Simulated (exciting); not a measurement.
# The K edge of C, electron and core hole interacting

Diamond (C), cubic, space group Fd3̄m (No. 227), a = 3.567 Å. The absorbing C atom has four C at 1.54 Å as nearest neighbours. The all-electron program exciting solved the Bethe–Salpeter equation for the C K edge on LDA bands, with 8 empty bands on 6 × 6 × 6 k-points and a Lorentzian half width of 0.45 eV. The legend names which part of the interaction between the excited electron and the core hole is kept.

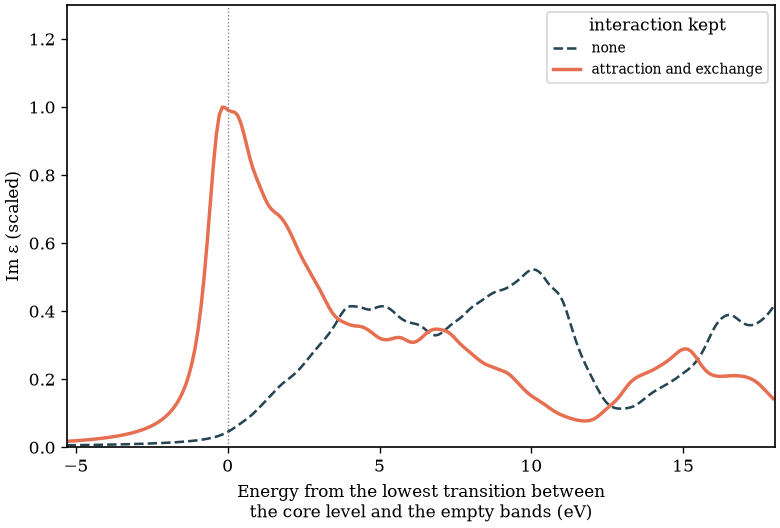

In the range drawn the curve without any interaction is highest at 10.1 eV, the one with the full interaction at −0.1 eV. Of the absorption drawn, the part below 3 eV rises from 10 to 47 %: the attraction between the electron and the hole moves weight down. The first bright line lies 0.5 eV below the plot's zero: there the electron is bound to the core hole, though the broadening merges the line with its neighbours. On 216 k-points such energies aren't converged. Absolute edge energies aren't given, since Kohn–Sham levels miss them by far.

Unless a measurement is named, the values are calculated.

Measured cost of this study's runs, whether or not they are used above (exciting, LDA, LAPW, C, 2 atoms), on shared hosts:

| run | k-mesh | empty bands | hardware | runs | wall time |
| --- | --- | --- | --- | --- | --- |
| SCF | 7×7×7 | – | 4 MPI ranks of Arm Neoverse V1 | 2 | 6 s each |
| core-level BSE | 6×6×6 | 8 | 4 MPI ranks of Arm Neoverse V1 | 1 | 3.7 min |
| independent-particle core spectrum, from stored matrix elements | 6×6×6 | 8 | 4 threads of Arm Neoverse V1 | 1 | 1.5 s |

Each time is that of one step. Some steps read the files of earlier runs, which need not all be listed here.
